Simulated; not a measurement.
# AlH2: one candidate of a structure search, part 2 of 2

Where does this trial cell of AlH2 go when cell and atoms are let free?

DFT PBE, scalar-relativistic, plane waves, PAW. Earlier steps stand in the parts before.

## 4. Relaxation on the finer mesh

The end of the coarse run is made exact in the group found at a tolerance of 0.06 Å and reduced to its primitive cell.

Input file input.yaml:

```yaml
crystal:
  lattice:
    - [2.801904659, 0.0, 0.0]
    - [-1.4009523295, 2.4265206137, 0.0]
    - [0.0, 0.0, 3.1407706386]
  atoms:
    - { symbol: Al, position: [0.0, 0.0, 0.0] }
    - { symbol: H, position: [0.6666666667, 0.3333333333, 0.5] }
    - { symbol: H, position: [0.3333333333, 0.6666666667, 0.5] }
basis:
  ecutwfc: 420
kpoints:
  mp_grid: { grid: [18, 18, 14] }
hamiltonian:
  xc: pbe
scf:
  occupations: { method: gaussian, width: 0.1 }
output:
  forces: true
  stress: true
  eigenvalues: true
relax:
  adjacent_minimum: "off"
  f_tol: 0.01
  max_steps: 80
  cell: { stress_tol: 0.05 }
```

The run is started by

```
$ dft run input.yaml --threads 1 --pin off --max-ram 2560MiB --backend cpu --events-out ev --progress --plain --runs-dir out
```

Log:

```text
Warning: RAYON_NUM_THREADS=1 ignored (pool sized by the plan → 1); use --threads N
Engine: dft, x86_64-unknown-linux-gnu
Pseudopotentials: kind: paw
Pseudopotential: Al, paw, valence charge 3, recommended cutoff 420 eV (normal), Al.paw
Pseudopotential: H, paw, valence charge 1, recommended cutoff 420 eV (normal), H.paw
Functional definition: PBE
  parameter kappa = 0.804
  parameter beta = 0.06672455060314922
  exchange = pbe_x(kappa = kappa, mu = beta*pi^2/3)
  correlation = pbe_c(beta = beta)
Crystal: 3 atoms, lattice volume = 21.354 Å³
Basis set: ecut = 420 eV, 407 PW (Γ), exchange–correlation on 40×40×48 points (8 copies of the dense FFT grid, shifted against one another)
Bands: 7, of which v1, the nominal top of the filled ones, is band 3 counted from 1 (2 counted from 0)
Symmetry: 24 space group operations
Space group: P6/mmm (ITA 191), of the structure as read, at distance tolerance 2.8e-5 Å
k-points: 296 of 4536
Non-local potential: Al, projectors of the file, l = 0: 2, l = 1: 2, l = 2: 1
Non-local potential: H, projectors of the file, l = 0: 2, l = 1: 1
PAW form: soft (Blöchl's): semilocal exchange-correlation on the pseudo side does not see the compensation charge
PAW one-centre angular grid: Al, 110 points (default); XC on 64 Gauss nodes
PAW one-centre angular grid: H, 110 points (default); XC on 64 Gauss nodes
Initial density: superposition of atomic densities (neutral atoms: chi_scale 0, normalization atom), corrected by the library's trained network
Initial wavefunctions: pseudopotential atomic-orbital guess
Functional: x = pbe(κ = 0.804, μ = 0.2195149727645171), c = pbe(β = 0.06672455060314922)
SCF iter   1: F=—  HF=-567.247805 eV  |F-HF|=—  |Δ(HF+E_count)|=         —  Δρ=3.79e-3  dr2=1.43e-3  ethr=1.77e-3  ⟨swp⟩=4.4  Hψ=15374  notcnv=0
preconditioner: auto → none  [metal: Δε(μ)=0.018 eV  Ē_g=12.278 eV  σ=0.100 eV  W_gap=0.10  n_scr=2 (ndim 8)  ℏωp=18.0 eV  f_vac=0.000  D(μ)=0.67/eV (n_scr^D=2)  sad-step TF]
SCF iter   2: F=—  HF=-567.248080 eV  |F-HF|=—  |Δ(HF+E_count)|=   2.75e-4  Δρ=2.25e-3  dr2=5.30e-4  ethr=2.86e-5  ⟨swp⟩=1.0  Hψ=4440  notcnv=0
SCF iter   3: F=—  HF=-567.248174 eV  |F-HF|=—  |Δ(HF+E_count)|=   9.47e-5  Δρ=8.49e-5  dr2=1.01e-6  ethr=1.06e-5  ⟨swp⟩=1.0  Hψ=1926  notcnv=0
SCF iter   4: F=—  HF=-567.248173 eV  |F-HF|=—  |Δ(HF+E_count)|=   1.38e-6  Δρ=1.03e-5  dr2=4.22e-8  ethr=2.01e-8  ⟨swp⟩=2.4  Hψ=2593  notcnv=0
iter 5 did not close the SCF: its close was put off for the readings that it lacked (scf_convergence_deferred on its scf_iter line)
SCF iter   5: F=-567.248173 eV  HF=-567.248173 eV  |F-HF|=7.15e-9  |Δ(HF+E_count)|=   9.97e-9  Δρ=5.71e-6  dr2=1.01e-8  ethr=8.44e-10  ⟨swp⟩=2.2  Hψ=2503  notcnv=0
SCF iter   6: F=-567.248173 eV  HF=-567.248173 eV  |F-HF|=5.07e-10  |Δ(HF+E_count)|=   3.26e-9  Δρ=1.50e-6  dr2=7.38e-10  ethr=2.02e-10  ⟨swp⟩=3.0  Hψ=7201  notcnv=0
SCF 1 converged in 6 iterations: F = -567.248173 eV  dr2 = 7.38e-10
relax step   1: F+E_penalty+E_count = -567.24817278 eV  Δ(F+E_penalty+E_count) = +0.000e0 eV  max|allowed force component| = 3.469e-18 eV/Å  Δτ_max = 0.0000 Å  P = +1.056 GPa  Ω = 21.354 Å³  (6 SCF iters, dr2 threshold 1.00e-7 eV, accepted)
Crystal: 3 atoms, lattice volume = 21.650 Å³
Basis set: ecut = 420 eV, 419 PW (Γ), exchange–correlation on 40×40×48 points (8 copies of the dense FFT grid, shifted against one another)
Initial density: handed on by an earlier stage of this run
Initial wavefunctions: those handed on with the density
iter 1 solved again at ethr=1.26e-5 eV; its pass at ethr=3.10e-3 eV (dr2=6.32e-4 eV) is discarded
SCF iter   1: F=—  HF=-567.250281 eV  |F-HF|=—  |Δ(HF+E_count)|=         —  Δρ=1.34e-3  dr2=6.26e-4  ethr=1.26e-5  ⟨swp⟩=1.0  Hψ=17403  notcnv=0
preconditioner: auto → none  [metal: Δε(μ)=0.013 eV  Ē_g=12.155 eV  σ=0.100 eV  W_gap=0.07  n_scr=2 (ndim 8)  ℏωp=17.8 eV  f_vac=0.000  D(μ)=0.75/eV (n_scr^D=2)]
SCF iter   2: F=—  HF=-567.250057 eV  |F-HF|=—  |Δ(HF+E_count)|=   2.24e-4  Δρ=5.03e-4  dr2=6.32e-5  ethr=1.25e-5  ⟨swp⟩=1.0  Hψ=2080  notcnv=0
SCF iter   3: F=—  HF=-567.250023 eV  |F-HF|=—  |Δ(HF+E_count)|=   3.35e-5  Δρ=6.95e-5  dr2=1.20e-6  ethr=1.26e-6  ⟨swp⟩=1.1  Hψ=2103  notcnv=0
SCF iter   4: F=-567.250023 eV  HF=-567.250023 eV  |F-HF|=3.52e-8  |Δ(HF+E_count)|=   6.96e-7  Δρ=1.61e-5  dr2=3.97e-8  ethr=6.00e-9  ⟨swp⟩=5.0  Hψ=10229  notcnv=0
SCF 2 converged in 4 iterations: F = -567.250023 eV  dr2 = 3.97e-8
relax step   2: F+E_penalty+E_count = -567.25002272 eV  Δ(F+E_penalty+E_count) = -1.850e-3 eV  max|allowed force component| = 9.252e-18 eV/Å  Δτ_max = 0.0000 Å  P = -0.222 GPa  Ω = 21.650 Å³  energy of the carried Pulay correction = -4.336e-4 eV  (4 SCF iters, dr2 threshold 3.00e-7 eV, accepted)
Crystal: 3 atoms, lattice volume = 22.271 Å³
iter 1 solved again at ethr=1.98e-4 eV; its pass at ethr=3.10e-3 eV (dr2=9.90e-3 eV) is discarded
SCF iter   1: F=—  HF=-567.263408 eV  |F-HF|=—  |Δ(HF+E_count)|=         —  Δρ=5.04e-3  dr2=9.92e-3  ethr=1.98e-4  ⟨swp⟩=1.0  Hψ=19268  notcnv=0
preconditioner: auto → none  [metal: Δε(μ)=0.016 eV  Ē_g=11.904 eV  σ=0.100 eV  W_gap=0.09  n_scr=2 (ndim 8)  ℏωp=17.6 eV  f_vac=0.000  D(μ)=0.74/eV (n_scr^D=2)]
SCF iter   2: F=—  HF=-567.259998 eV  |F-HF|=—  |Δ(HF+E_count)|=   3.41e-3  Δρ=1.70e-3  dr2=8.40e-4  ethr=1.98e-4  ⟨swp⟩=1.0  Hψ=2082  notcnv=0
SCF iter   3: F=—  HF=-567.259693 eV  |F-HF|=—  |Δ(HF+E_count)|=   3.05e-4  Δρ=2.42e-4  dr2=1.38e-5  ethr=1.68e-5  ⟨swp⟩=1.2  Hψ=2124  notcnv=0
SCF iter   4: F=—  HF=-567.259663 eV  |F-HF|=—  |Δ(HF+E_count)|=   3.06e-5  Δρ=6.04e-5  dr2=4.63e-7  ethr=2.77e-7  ⟨swp⟩=1.8  Hψ=2554  notcnv=0
SCF iter   5: F=-567.259662 eV  HF=-567.259662 eV  |F-HF|=2.12e-10  |Δ(HF+E_count)|=   1.16e-7  Δρ=2.06e-6  dr2=5.27e-10  ethr=6.00e-9  ⟨swp⟩=4.4  Hψ=9687  notcnv=0
SCF 3 converged in 5 iterations: F = -567.259662 eV  dr2 = 5.27e-10
relax step   3: F+E_penalty+E_count = -567.25966243 eV  Δ(F+E_penalty+E_count) = -9.640e-3 eV  max|allowed force component| = 4.433e-18 eV/Å  Δτ_max = 0.0000 Å  P = -2.773 GPa  Ω = 22.271 Å³  energy of the carried Pulay correction = -1.426e-3 eV  (5 SCF iters, dr2 threshold 3.00e-7 eV, accepted)
[... from here on, the SCF cycles and remarks between the steps are left out ...]
relax step   4: F+E_penalty+E_count = -567.26400045 eV  Δ(F+E_penalty+E_count) = -4.338e-3 eV  max|allowed force component| = 1.156e-18 eV/Å  Δτ_max = 0.0000 Å  P = -2.811 GPa  Ω = 22.230 Å³  energy of the carried Pulay correction = -1.475e-3 eV  (4 SCF iters, dr2 threshold 3.00e-7 eV, accepted)
relax step   5: F+E_penalty+E_count = -567.27150313 eV  Δ(F+E_penalty+E_count) = -7.503e-3 eV  max|allowed force component| = 4.626e-18 eV/Å  Δτ_max = 0.0000 Å  P = -0.595 GPa  Ω = 21.652 Å³  energy of the carried Pulay correction = -7.270e-4 eV  (4 SCF iters, dr2 threshold 3.00e-7 eV, accepted)
relax step   6: F+E_penalty+E_count = -567.27091961 eV  Δ(F+E_penalty+E_count) = +5.835e-4 eV  max|allowed force component| = 6.939e-18 eV/Å  Δτ_max = 0.0000 Å  P = +1.486 GPa  Ω = 21.178 Å³  energy of the carried Pulay correction = -1.904e-4 eV  (5 SCF iters, dr2 threshold 3.00e-7 eV, rejected (line search))
relax step   7: F+E_penalty+E_count = -567.27319946 eV  Δ(F+E_penalty+E_count) = -1.696e-3 eV  max|allowed force component| = 3.469e-18 eV/Å  Δτ_max = 0.0000 Å  P = -0.018 GPa  Ω = 21.517 Å³  energy of the carried Pulay correction = -5.788e-4 eV  (6 SCF iters, accepted)
relax step   8: F+E_penalty+E_count = -567.27342632 eV  Δ(F+E_penalty+E_count) = -2.269e-4 eV  max|allowed force component| = 4.433e-18 eV/Å  Δτ_max = 0.0000 Å  P = +0.095 GPa  Ω = 21.492 Å³  energy of the carried Pulay correction = -5.615e-4 eV  (3 SCF iters, dr2 threshold 2.91e-7 eV, accepted)
relax step   9: F+E_penalty+E_count = -567.27352354 eV  Δ(F+E_penalty+E_count) = -9.722e-5 eV  max|allowed force component| = 6.939e-18 eV/Å  Δτ_max = 0.0000 Å  P = +0.113 GPa  Ω = 21.493 Å³  energy of the carried Pulay correction = -5.876e-4 eV  (4 SCF iters, dr2 threshold 9.11e-8 eV, accepted)
relax step  10: F+E_penalty+E_count = -567.27352314 eV  Δ(F+E_penalty+E_count) = +3.984e-7 eV  max|allowed force component| = 8.095e-18 eV/Å  Δτ_max = 0.0000 Å  P = +0.012 GPa  Ω = 21.516 Å³  energy of the carried Pulay correction = -6.125e-4 eV  (3 SCF iters, dr2 threshold 1.25e-7 eV, accepted)
relax step  11: F+E_penalty+E_count = -567.27567867 eV  Δ(F+E_penalty+E_count) = -2.156e-3 eV  max|allowed force component| = 5.782e-18 eV/Å  Δτ_max = 0.0000 Å  P = +0.064 GPa  Ω = 21.516 Å³  stress off target by 1.48e-1 GPa  SCF on the basis re-selected at this cell (its energy is not comparable with the rows above)  (5 SCF iters)
relax step  12: F+E_penalty+E_count = -567.27569597 eV  Δ(F+E_penalty+E_count) = -1.730e-5 eV  max|allowed force component| = 3.855e-18 eV/Å  Δτ_max = 0.0000 Å  P = -0.005 GPa  Ω = 21.536 Å³  energy of the carried Pulay correction = -2.252e-5 eV  (3 SCF iters, dr2 threshold 5.46e-8 eV, accepted)
iter 1 solved again at ethr=3.16e-9 eV; its pass at ethr=3.10e-3 eV (dr2=1.58e-7 eV) is discarded
SCF iter   1: F=—  HF=-567.275731 eV  |F-HF|=—  |Δ(HF+E_count)|=         —  Δρ=9.71e-6  dr2=4.13e-9  ethr=3.16e-9  ⟨swp⟩=3.2  Hψ=21758  notcnv=0
preconditioner: auto → none  [metal: Δε(μ)=0.017 eV  Ē_g=12.175 eV  σ=0.100 eV  W_gap=0.10  n_scr=0 (ndim 8)  ℏωp=17.9 eV  f_vac=0.000  D(μ)=0.55/eV (n_scr^D=0)]
SCF iter   2: F=—  HF=-567.275718 eV  |F-HF|=—  |Δ(HF+E_count)|=   1.28e-5  Δρ=5.15e-6  dr2=1.45e-9  ethr=8.26e-11  ⟨swp⟩=2.0  Hψ=2817  notcnv=0
SCF iter   3: F=—  HF=-567.275718 eV  |F-HF|=—  |Δ(HF+E_count)|=   2.57e-9  Δρ=8.82e-7  dr2=1.99e-10  ethr=2.90e-11  ⟨swp⟩=2.1  Hψ=2797  notcnv=0
SCF iter   4: F=-567.275718 eV  HF=-567.275718 eV  |F-HF|=2.61e-12  |Δ(HF+E_count)|=  3.32e-11  Δρ=2.83e-7  dr2=1.82e-11  ethr=1.00e-12  ⟨swp⟩=3.4  Hψ=6754  notcnv=0
SCF 13 converged in 4 iterations: F = -567.275718 eV  dr2 = 1.82e-11
relax step  13: F+E_penalty+E_count = -567.27571802 eV  Δ(F+E_penalty+E_count) = -2.205e-5 eV  max|allowed force component| = 2.313e-18 eV/Å  Δτ_max = 0.0000 Å  P = -0.006 GPa  Ω = 21.536 Å³  stress off target by 1.79e-2 GPa  SCF on the basis re-selected at this cell (its energy is not comparable with the rows above)  (4 SCF iters)
basis re-selected at this cell: Δ(F+E_penalty+E_count) = -2.205e-5 eV, ΔP = -0.001 GPa vs the last step (what re-selecting the basis moved, of the pressure what is left beyond the Pulay correction that the steps carried, after the strain that the cell walked since its last selection, with what the two solves' SCF thresholds leave and, on support functions, any second-order correction that the steps lacked; it is no measure of the basis error at this ecutwfc). This SCF's stress stands 1.79e-2 GPa from its target on what of the cell is left free (relax.cell.stress_tol is 5.00e-2 GPa) and its largest allowed force component is 2.31e-18 eV/Å (relax.f_tol is 1.00e-2 eV/Å): within both
SCF converged after 4 iterations
Free energy (F): -567.275718 eV
Harris-Foulkes:  -567.275718 eV  (|F-HF|=2.61e-12)
Internal energy: -567.272948 eV  (E = F + TS)
E sigma→0 (E₀):  -567.274333 eV
Entropy (-TS):   -0.002770 eV (-0.923 meV/atom)
Fermi energy:    7.408506 eV
--- Per-component energies (eV) ---
  E_band       = 9.610662
  E_kinetic    = 49.186639
  E_local      = -0.986890  (includes V_loc(G=0)·N_el)
  E_nonlocal   = 12.592134
  E_hartree    = 2.866071
  E_xc         = -57.786162
  E_vxc        = -52.455229  (∫ρ·V_xc dr)
  E_paw        = -467.912406  (= ΣΔE_a)
  E_vpaw       = -4.456200  (= ΣTr[D̂ρ^β])
  E_aug_tail   = -0.001938  (compensation charges beyond the density's cutoff)
  E_ewald      = -105.230397
  E_smearing   = -0.002770  (= −TS)
  E_closure    = 0.000000  (closes the sum)
  Σ components = -567.275718   (vs F -567.275718, Δ=0.00e0)
--- Forces (eV/Å), atoms counted from 1 ---
  atom   1  Al     0.00000000     0.00000000     0.00000000
  atom   2  H     -0.00000000    -0.00000000     0.00000000
  atom   3  H     -0.00000000     0.00000000     0.00000000
  max |Σ_I F_I| component: 1.73e-18 eV/Å
--- Stress (GPa, compression-positive) ---
       -0.017888       0.000000       0.000000
        0.000000      -0.017888       0.000000
        0.000000       0.000000       0.017307
  P = ⅓ Tr σ = -0.0062 GPa (-0.062 kbar)
--- Band table (eV; the first three rows and the last of 296) ---
  k-point 0: bands = ["-6.0104", "11.3117", "11.3720", "12.9334", "16.4349", "16.5330", "16.5330"]
  k-point 1: bands = ["-5.9234", "9.6707", "11.4229", "14.6524", "16.5580", "16.6079", "16.6079"]
  k-point 2: bands = ["-5.6643", "7.5654", "11.5704", "16.2938", "16.8328", "16.8328", "17.1019"]
  k-point 295: bands = ["3.1852", "3.1852", "6.7245", "7.1764", "7.1764", "9.2812", "24.3789"]
--- Relaxed structure (11 steps of the walk, 10 accepted, 2 SCFs on fresh bases) ---
  F+E_penalty+E_count = -567.27571802 eV   max|allowed force component| = 2.313e-18 eV/Å   (the final SCF, on the basis selected at the relaxed cell)
  cell:  # Å, volume = 21.5363 Å³
    - [2.9575470387467258, 9.725366793201442e-35, 0.0]
    - [-1.4787735193733629, 2.561310868442104, 0.0]
    - [0.0, 0.0, 2.8430053417264634]
  atoms:
    - { symbol: Al, position: [2.6082171460110424e-34, 5.235527751836518e-34, 0.0] }
    - { symbol: H, position: [0.6666666666666666, 0.3333333333333333, 0.5] }
    - { symbol: H, position: [0.3333333333333333, 0.6666666666666666, 0.5] }
```

Wall time 22 s (1 thread of Intel Xeon 6975P-C (Granite Rapids), shared host); peak memory 0.37 GiB.

The steps of the relaxation:

| step | energy from step 1 (eV/cell) | largest force component (eV/Å) | pressure (GPa) | volume (Å³) |
| --- | --- | --- | --- | --- |
| 1 | 0.0000 | 0.0000 | 1.06 | 21.35 |
| 2 | -0.0019 | 0.0000 | -0.22 | 21.65 |
| 3 | -0.0115 | 0.0000 | -2.77 | 22.27 |
| 4 | -0.0158 | 0.0000 | -2.81 | 22.23 |
| 5 | -0.0233 | 0.0000 | -0.59 | 21.65 |
| 6 | -0.0227 | 0.0000 | 1.49 | 21.18 |
| 7 | -0.0250 | 0.0000 | -0.02 | 21.52 |
| 8 | -0.0253 | 0.0000 | 0.10 | 21.49 |
| 9 | -0.0254 | 0.0000 | 0.11 | 21.49 |
| 10 | -0.0254 | 0.0000 | 0.01 | 21.52 |
| 11 | -0.0275 | 0.0000 | 0.06 | 21.52 |
| 12 | -0.0275 | 0.0000 | 0.00 | 21.54 |
| 13 | -0.0275 | 0.0000 | -0.01 | 21.54 |

Step 1 is the start. Steps 11, 13 each repeat the geometry before them on a plane-wave basis chosen anew, so the energy can jump there without any move. Step 6 was tried and not accepted.

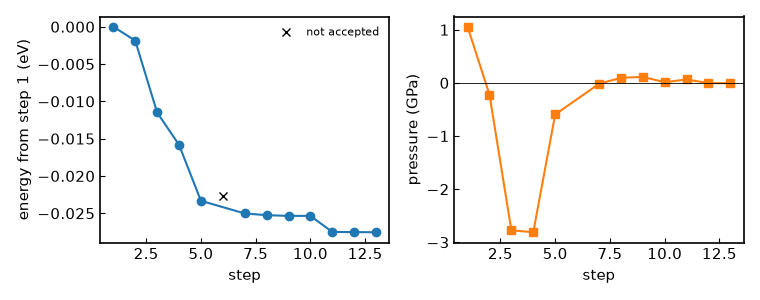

Energy and pressure along the relaxation.

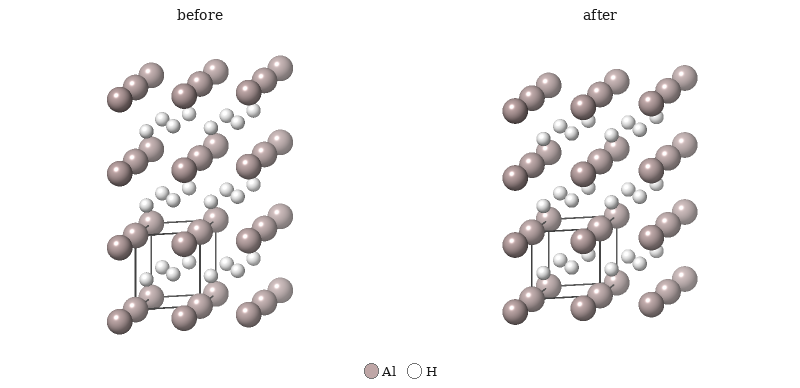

The structure before (left) and after (right) the relaxation, drawn at the same scale.

|  | before | after | change |
| --- | --- | --- | --- |
| a (Å) | 2.802 | 2.958 | +5.6 % |
| b (Å) | 2.802 | 2.958 | +5.6 % |
| c (Å) | 3.141 | 2.843 | -9.5 % |
| volume (Å³/atom) | 7.12 | 7.18 | +0.9 % |
| shortest distance (Å) | 1.618 | 1.708 | +5.6 % |
| space group (0.01 Å) | P6/mmm | P6/mmm | same |

Forces and stress were held to the start's 24 operations: a distortion of lower symmetry was not tested.

## 5. A run with other settings

Input file input.yaml:

```yaml
crystal:
  lattice:
    - [2.9575470387, 0.0, 0.0]
    - [-1.4787735194, 2.5613108684, 0.0]
    - [0.0, 0.0, 2.8430053417]
  atoms:
    - { symbol: Al, position: [0.0, 0.0, 0.0] }
    - { symbol: H, position: [0.6666666667, 0.3333333333, 0.5] }
    - { symbol: H, position: [0.3333333333, 0.6666666667, 0.5] }
basis:
  ecutwfc: 420
kpoints:
  mp_grid: { grid: [18, 18, 14] }
hamiltonian:
  xc: pbe
  hubbard: { sites: [{ species: H, l: f, u_eff: 30.0 }] }
scf:
  occupations: { method: gaussian, width: 0.1 }
  max_iter: 50
output:
  forces: true
  eigenvalues: true
  stress: true
```

The run is started by

```
$ dft run input.yaml --threads 1 --pin off --max-ram 2560MiB --backend cpu --events-out ev --progress --plain --runs-dir out
```

Log:

```text
Error: inconsistent input (hamiltonian.hubbard.sites[].l, hamiltonian.hubbard.sites[].shell): the file of H doesn't list 4f, and it can't be added: PBE doesn't bind the shell 4f of the free atom, whose level lies at +1.14 eV. Type an atom or ion with it (hamiltonian.pseudopotentials.projection_atoms), take another file or name another shell
```

Wall time 0.06 s (1 thread of Intel Xeon 6975P-C (Granite Rapids), shared host); peak memory 0.085 GiB.

## 6. Reading the log

The program refused the input before any cycle. The line that matters: «inconsistent input (hamiltonian.hubbard.sites[].l, hamiltonian.hubbard.sites[].shell): the file of H doesn't list 4f, and it can't be added: PBE doesn't bind the shell 4f of the free atom, whose level lies at +1.14 eV ...»

Look at the input: hamiltonian.hubbard.sites is [{species: H, l: f, u_eff: 30.0}]. U was placed on a shell that is absent, full or empty, where it has nothing to correct.

Remedy: delete hamiltonian.hubbard.sites.

## 7. What came out

What follows sums up all 2 parts. Changes of volume or cell count from the first structure of part 1.

| quantity | value |
| --- | --- |
| symmetry at the end (tolerance 0.05 Å) | space group P6/mmm (No. 191) |
| conventional cell | a = 2.958 Å, b = 2.958 Å, c = 2.843 Å, α = 90.00°, β = 90.00°, γ = 120.00° |
| volume | 7.18 Å³/atom |
| energy over the elements (uncorrected; H, N, O, F and Cl as molecules) | +0.66 eV/atom |
| gap on the mesh | none (metal) |

The space group P6/mmm (No. 191) is kept, and the volume per atom shrinks by 19.7 % from the first guess. With a positive formation energy it can't be a ground state. No finished test with a distortion of lower symmetry is shown, so the end may be a saddle point.
